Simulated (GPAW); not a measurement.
# Local fields in the response of BeSe

BeSe in the cubic space group F4̄3m; a = 5.070 Å. The response was computed with PBE in GPAW, in the random-phase approximation with local fields, on a mesh of 12 × 12 × 12 k-points, with Lorentzian lines of 0.30 eV full width, widened afterwards by a Gaussian of 0.43 eV to dampen the ripples of the k-mesh.

The dashed curve comes from the same bands and matrix elements, but takes the inner field as uniform.

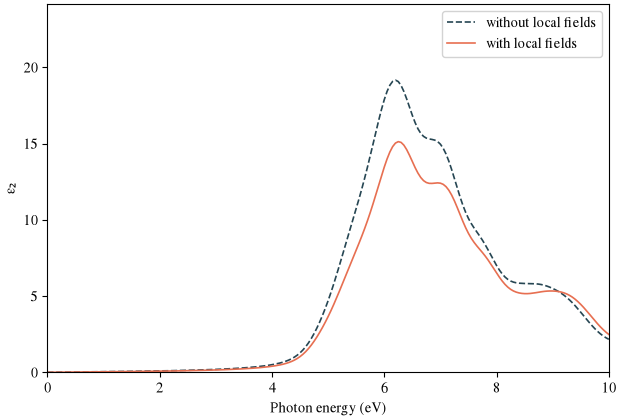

Local fields take the electrons' dielectric constant ε∞ from 6.44 to 5.66, a change of −12.0 %. Over the range shown they shrink the area under ε₂ by 16 %. The tallest peak of ε₂ stays near 6.2 eV while its height goes from 19.2 to 15.1.

Small bumps, above all near the onset, can be left over from the k-mesh. The attraction between electron and hole is left out; it would move strength to lower energies. The smallest gap of all, 2.53 eV on the mesh, is indirect; the weak absorption that sets in there needs phonons and is missing here. PBE as a rule gives too small gaps, so direct absorption probably starts at a higher energy in the real crystal.

Wall times in the study that this comes from, which may hold more runs than are used here (GPAW, PBE, BeSe, 2 atoms, cutoff 500 eV), all on 1 thread of Arm Neoverse V2, shared host:

| run | k-mesh | local-field cutoff | wall time |
| --- | --- | --- | --- |
| SCF | 8×8×8 | – | 3.4 s |
| states at fixed density | 12×12×12 | – | 19 s |
| dielectric function | 12×12×12 | 50 eV | 3.1 s |

Each time is that of one step. Some steps read the files of earlier runs, which need not all be listed here.
